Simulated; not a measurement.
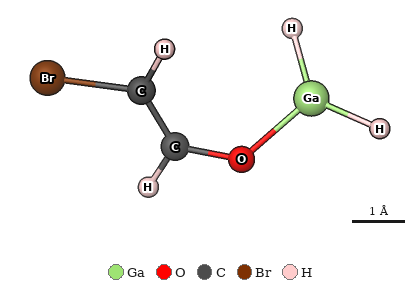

*The input geometry (ball-and-stick view, seen on its broad side). Sticks mark near contacts.*

Bond lengths as drawn: Br–C 1.88 Å, C–C 1.33 Å, C–H 1.08 to 1.09 Å, C–O 1.34 Å, Ga–H 1.55 to 1.56 Å and Ga–O 1.81 Å.

# Run report: C₂H₄BrGaO, molecular dynamics (part 1 of 2)

C₂H₄BrGaO, SMILES [GaH2][O]C=CBr, computed with RKS r2SCAN/def2-SVP.

The geometry comes from this level: PBE0-D4/def2-TZVP.

Input file:
```yaml
crystal:
  periodic: [false, false, false]
  atoms:
    - {symbol: Ga, position_ang: [-0.323745, 0.143862, -1.921065]}
    - {symbol: O, position_ang: [-0.583010, -0.903335, -0.470316]}
    - {symbol: C, position_ang: [-0.393315, -0.541573, 0.803813]}
    - {symbol: C, position_ang: [0.654966, 0.142579, 1.254841]}
    - {symbol: Br, position_ang: [0.835818, 0.584649, 3.070905]}
    - {symbol: H, position_ang: [-0.036617, 1.643193, -1.621334]}
    - {symbol: H, position_ang: [-0.457147, -0.668817, -3.235793]}
    - {symbol: H, position_ang: [-1.168840, -0.881002, 1.487888]}
    - {symbol: H, position_ang: [1.471891, 0.480435, 0.631062]}
basis:
  gaussian: {orbitals: def2-SVP}
hamiltonian: {xc: {name: r2SCAN}}
md: {timestep: 0.5 fs, n_steps: 20, ensemble: nvt_langevin, temperature: 1000, initial_velocities: maxwell_boltzmann, friction: 0.01, seed: 786}
```

Command:
```bash
dft run in.yaml --threads 4 --pin off --events-out ev --progress --plain --max-ram 10444MiB
```

The program's output:
```
Functional definition: r2SCAN
  name "r2SCAN"
  cite "Furness, Kaplan, Ning, Perdew & Sun, J. Phys. Chem. Lett. 11, 8208 (2020) doi:10.1021/acs.jpclett.0c02405"
  cite "Furness, Kaplan, Ning, Perdew & Sun, J. Phys. Chem. Lett. 11, 9248 (2020) doi:10.1021/acs.jpclett.0c03077"
  parent r2scan
  parameter k0 = 0.174
  parameter k1 = 0.065
  parameter a1 = 4.9479
  exchange = r2scan_x(k0 = k0, k1 = k1, a1 = a1)
  correlation = r2scan_c
1391 factors; their error is unknown
mean field evaluation 1: about -126581.2974 eV, gradient 6.0e1 eV
mean field evaluation 2: about -126530.5189 eV, gradient 1.5e2 eV
mean field evaluation 4: about -126588.3152 eV, gradient 1.8e1 eV
mean field evaluation 8: about -126589.0246 eV, gradient 3.2e-1 eV
mean field evaluation 16: about -126588.9209 eV, gradient 2.6e-3 eV
mean field -126588.92091381 eV, -4652.0570385301 hartree, gradient 2.0e-5 eV, S^2 0.000000; 0 other end points of the search recorded, 0 dependent functions left out
the calculation of the forces begins
reference -126588.92092564 eV, -4652.0570389649 hartree; 45, 45 occupied and 81, 81 virtual orbitals, 1391 factors
md step     0: t =     0.00 fs  T =   888.9 K  F+E_penalty+E_count = -126588.92091381 eV  E_kin = 1.034080 eV  (30 SCF iters)
these checks for a lower state are left out or cut short: starts, cluster_reference, orbital_swaps, neighbouring_geometries, increment
1391 factors; their error is unknown
mean field -126588.89845558 eV, -4652.0562132052 hartree, gradient 1.4e-5 eV, S^2 0.000000; 0 other end points of the search recorded, 0 dependent functions left out
[... from here on the field's lines of each further geometry are left out, up to the last ...]
md step     1: t =     0.50 fs  T =   847.7 K  F+E_penalty+E_count = -126588.89845558 eV  E_kin = 0.986169 eV  (33 SCF iters)
md step     2: t =     1.00 fs  T =   777.7 K  F+E_penalty+E_count = -126588.84608921 eV  E_kin = 0.904731 eV  (33 SCF iters)
md step     3: t =     1.50 fs  T =   786.0 K  F+E_penalty+E_count = -126588.78364952 eV  E_kin = 0.914346 eV  (33 SCF iters)
md step     4: t =     2.00 fs  T =   795.4 K  F+E_penalty+E_count = -126588.73069920 eV  E_kin = 0.925341 eV  (33 SCF iters)
md step     5: t =     2.50 fs  T =   793.1 K  F+E_penalty+E_count = -126588.70125804 eV  E_kin = 0.922653 eV  (32 SCF iters)
md step     6: t =     3.00 fs  T =   767.9 K  F+E_penalty+E_count = -126588.69716064 eV  E_kin = 0.893302 eV  (32 SCF iters)
md step     7: t =     3.50 fs  T =   785.3 K  F+E_penalty+E_count = -126588.70265299 eV  E_kin = 0.913550 eV  (33 SCF iters)
md step     8: t =     4.00 fs  T =   788.0 K  F+E_penalty+E_count = -126588.70218028 eV  E_kin = 0.916725 eV  (34 SCF iters)
md step     9: t =     4.50 fs  T =   809.8 K  F+E_penalty+E_count = -126588.69257445 eV  E_kin = 0.942062 eV  (34 SCF iters)
md step    10: t =     5.00 fs  T =   814.0 K  F+E_penalty+E_count = -126588.67419850 eV  E_kin = 0.946943 eV  (34 SCF iters)
md step    11: t =     5.50 fs  T =   789.7 K  F+E_penalty+E_count = -126588.64463214 eV  E_kin = 0.918706 eV  (34 SCF iters)
md step    12: t =     6.00 fs  T =   785.8 K  F+E_penalty+E_count = -126588.60760198 eV  E_kin = 0.914152 eV  (34 SCF iters)
md step    13: t =     6.50 fs  T =   702.9 K  F+E_penalty+E_count = -126588.57486349 eV  E_kin = 0.817688 eV  (33 SCF iters)
md step    14: t =     7.00 fs  T =   678.0 K  F+E_penalty+E_count = -126588.55158174 eV  E_kin = 0.788692 eV  (34 SCF iters)
md step    15: t =     7.50 fs  T =   720.0 K  F+E_penalty+E_count = -126588.54272166 eV  E_kin = 0.837623 eV  (33 SCF iters)
md step    16: t =     8.00 fs  T =   689.5 K  F+E_penalty+E_count = -126588.54413007 eV  E_kin = 0.802106 eV  (34 SCF iters)
md step    17: t =     8.50 fs  T =   669.3 K  F+E_penalty+E_count = -126588.54787840 eV  E_kin = 0.778658 eV  (34 SCF iters)
md step    18: t =     9.00 fs  T =   674.1 K  F+E_penalty+E_count = -126588.55022179 eV  E_kin = 0.784155 eV  (31 SCF iters)
md step    19: t =     9.50 fs  T =   671.9 K  F+E_penalty+E_count = -126588.54750973 eV  E_kin = 0.781652 eV  (34 SCF iters)
the calculation of the forces begins
reference -126588.53967268 eV, -4652.0430281771 hartree; 45, 45 occupied and 81, 81 virtual orbitals, 1391 factors
1391 factors; their error is unknown
mean field evaluation 192: about -126588.6419 eV, gradient 5.1e-2 eV
mean field -126588.53966090 eV, -4652.0430277442 hartree, gradient 1.9e-5 eV, S^2 0.000000; 1 other end points of the search recorded, 0 dependent functions left out
the calculation of the forces begins
reference -126588.53967268 eV, -4652.0430281771 hartree; 45, 45 occupied and 81, 81 virtual orbitals, 1391 factors
md step    20: t =    10.00 fs  T =   662.1 K  F+E_penalty+E_count = -126588.53966090 eV  E_kin = 0.770203 eV  (31 SCF iters)
```

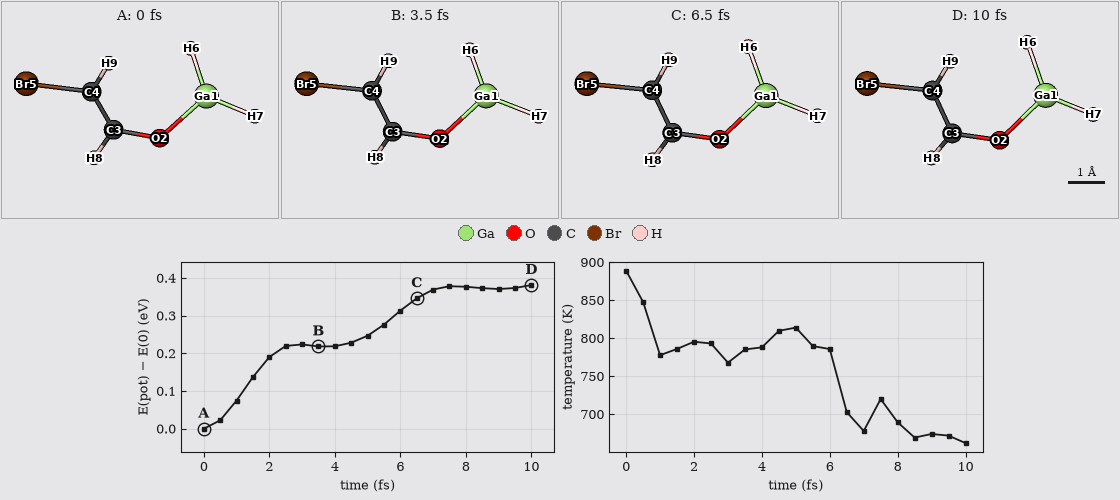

*Frames of the molecular dynamics (ball-and-stick, seen on its broad side) above the curves, on which the letters mark them.*

The trajectory kept here has 21 frames over 10 fs. The temperature starts at 889 K, ranges from 662 to 889 K and averages 714 K over the second half. The potential energy ends 0.381 eV above its first value. After an unweighted best fit of the last frame on the first, the root-mean-square displacement is 0.15 Å, and H6 has moved furthest (0.24 Å).

```
Total energy: -126588.53967268 eV, -4652.0430281771 hartree
Atom 0 at    -0.276900     0.108363    -1.913306 Å, force     0.642197     1.395018     1.985588 eV/Å
Atom 1 at    -0.730275    -0.901914    -0.440937 Å, force     0.326205    -0.042713     0.378713 eV/Å
Atom 2 at    -0.442042    -0.632641     0.865922 Å, force     0.229439     2.503585    -0.661714 eV/Å
Atom 3 at     0.642219     0.145641     1.231547 Å, force    -1.718241    -1.711832     0.319839 eV/Å
Atom 4 at     0.816623     0.611142     3.040956 Å, force     0.204464     0.192624     0.283800 eV/Å
Atom 5 at     0.413648     1.564631    -1.608020 Å, force    -0.442308    -0.987856    -0.128038 eV/Å
Atom 6 at    -0.692302    -0.505233    -3.170696 Å, force    -0.427241    -0.793884    -1.358942 eV/Å
Atom 7 at    -1.318912    -0.695602     1.572580 Å, force     0.839598    -0.600477    -0.479887 eV/Å
Atom 8 at     1.467983     0.437240     0.600974 Å, force     0.345888     0.045534    -0.339358 eV/Å
Dipole moment:    -0.027668     0.089393    -0.547945 e Å
```

Trajectory as extended XYZ (Å, eV, eV/Å), 21 frames, from step=0 to step=20:
```
9
Properties=species:S:1:pos:R:3:forces:R:3 step=0 time_fs=0.0 energy=-126588.92091 temperature=888.9
Ga   -0.3237    0.1439   -1.9211    0.0224   0.0655  -0.2082
O    -0.5830   -0.9033   -0.4703   -0.0397  -0.0573  -0.1978
C    -0.3933   -0.5416    0.8038   -0.4171  -0.3062  -0.2380
C     0.6550    0.1426    1.2548    0.3743   0.2886   0.3735
Br    0.8358    0.5846    3.0709    0.0382   0.0607   0.2084
H    -0.0366    1.6432   -1.6213   -0.0192  -0.0500   0.0103
H    -0.4571   -0.6688   -3.2358    0.0044   0.0164   0.0606
H    -1.1688   -0.8810    1.4879   -0.2864  -0.1413   0.2394
H     1.4719    0.4804    0.6311    0.3230   0.1235  -0.2482
9
Properties=species:S:1:pos:R:3:forces:R:3 step=1 time_fs=0.5 energy=-126588.89846 temperature=847.7
Ga   -0.3216    0.1425   -1.9206   -0.0577  -0.3339  -0.4345
O    -0.5896   -0.9016   -0.4693   -0.0570  -0.1129  -0.0924
C    -0.3978   -0.5482    0.8105    0.5604   0.3030  -0.9436
C     0.6569    0.1448    1.2522    0.0469   0.0520   0.3864
Br    0.8354    0.5860    3.0698    0.0485   0.0722   0.2195
H    -0.0200    1.6180   -1.6185    0.0411   0.2495   0.0600
H    -0.4689   -0.6693   -3.2539    0.0269   0.1300   0.2774
H    -1.1653   -0.8613    1.4775   -0.9237  -0.4607   0.8228
H     1.4767    0.4843    0.6344    0.3147   0.1008  -0.2955
9
Properties=species:S:1:pos:R:3:forces:R:3 step=2 time_fs=1.0 energy=-126588.84609 temperature=777.7
Ga   -0.3195    0.1411   -1.9200   -0.1449  -0.7169  -0.6474
O    -0.5963   -0.9003   -0.4687   -0.0620  -0.1606   0.0190
C    -0.4018   -0.5548    0.8165    1.4747   0.8458  -1.6224
C     0.6587    0.1467    1.2500   -0.2487  -0.1705   0.3848
Br    0.8347    0.5873    3.0686    0.0579   0.0846   0.2360
H    -0.0036    1.5942   -1.6162    0.1083   0.5462   0.1125
H    -0.4806   -0.6700   -3.2709    0.0500   0.2294   0.4707
H    -1.1656   -0.8432    1.4673   -1.5281  -0.7286   1.3744
H     1.4813    0.4881    0.6374    0.2927   0.0706  -0.3277
9
Properties=species:S:1:pos:R:3:forces:R:3 step=3 time_fs=1.5 energy=-126588.78365 temperature=786.0
Ga   -0.3174    0.1395   -1.9195   -0.2327  -1.0581  -0.8341
O    -0.6033   -0.8992   -0.4680   -0.0585  -0.2018   0.1219
C    -0.4054   -0.5614    0.8223    2.1861   1.2684  -2.1694
C     0.6599    0.1483    1.2482   -0.4594  -0.3490   0.3617
Br    0.8338    0.5888    3.0672    0.0669   0.0976   0.2562
H     0.0136    1.5731   -1.6151    0.1758   0.8110   0.1615
H    -0.4922   -0.6710   -3.2863    0.0730   0.3143   0.6395
H    -1.1708   -0.8267    1.4595   -1.9783  -0.9032   1.7865
H     1.4861    0.4922    0.6393    0.2273   0.0208  -0.3238
9
Properties=species:S:1:pos:R:3:forces:R:3 step=4 time_fs=2.0 energy=-126588.73070 temperature=795.4
Ga   -0.3152    0.1377   -1.9189   -0.3164  -1.3324  -0.9887
O    -0.6106   -0.8981   -0.4671   -0.0510  -0.2382   0.2315
C    -0.4091   -0.5677    0.8282    2.6137   1.5565  -2.5240
C     0.6605    0.1497    1.2464   -0.5802  -0.4845   0.3166
Br    0.8329    0.5903    3.0659    0.0761   0.1102   0.2723
H     0.0323    1.5551   -1.6137    0.2382   1.0220   0.2012
H    -0.5046   -0.6708   -3.3006    0.0962   0.3837   0.7848
H    -1.1814   -0.8126    1.4559   -2.1800  -0.9660   1.9820
H     1.4923    0.4956    0.6398    0.1034  -0.0511  -0.2757
9
Properties=species:S:1:pos:R:3:forces:R:3 step=5 time_fs=2.5 energy=-126588.70126 temperature=793.1
Ga   -0.3129    0.1359   -1.9181   -0.3932  -1.5379  -1.1158
O    -0.6181   -0.8970   -0.4660   -0.0422  -0.2727   0.3245
C    -0.4127   -0.5737    0.8336    2.6768   1.7139  -2.5812
C     0.6608    0.1513    1.2446   -0.6770  -0.6068   0.2721
Br    0.8320    0.5918    3.0646    0.0852   0.1220   0.2839
H     0.0522    1.5400   -1.6126    0.2926   1.1763   0.2314
H    -0.5175   -0.6691   -3.3137    0.1194   0.4385   0.9095
H    -1.1981   -0.8007    1.4573   -2.0338  -0.9098   1.8941
H     1.4985    0.4983    0.6396   -0.0278  -0.1235  -0.2186
9
Properties=species:S:1:pos:R:3:forces:R:3 step=6 time_fs=3.0 energy=-126588.69716 temperature=767.9
Ga   -0.3106    0.1341   -1.9173   -0.4595  -1.6734  -1.1910
O    -0.6261   -0.8963   -0.4642   -0.0242  -0.2923   0.3676
C    -0.4157   -0.5793    0.8380    2.3559   1.7591  -2.3311
C     0.6610    0.1531    1.2430   -0.7767  -0.7227   0.2410
Br    0.8311    0.5934    3.0633    0.0938   0.1333   0.2942
H     0.0719    1.5285   -1.6119    0.3340   1.2660   0.2510
H    -0.5306   -0.6660   -3.3242    0.1407   0.4740   1.0024
H    -1.2206   -0.7914    1.4634   -1.5334  -0.7607   1.5408
H     1.5033    0.5014    0.6391   -0.1305  -0.1834  -0.1749
```

The run behind this (9 atoms in its input) took 62 s of wall time on 4 threads of AMD EPYC 7B13. The host was shared, so the time is rough. The program was a development build.
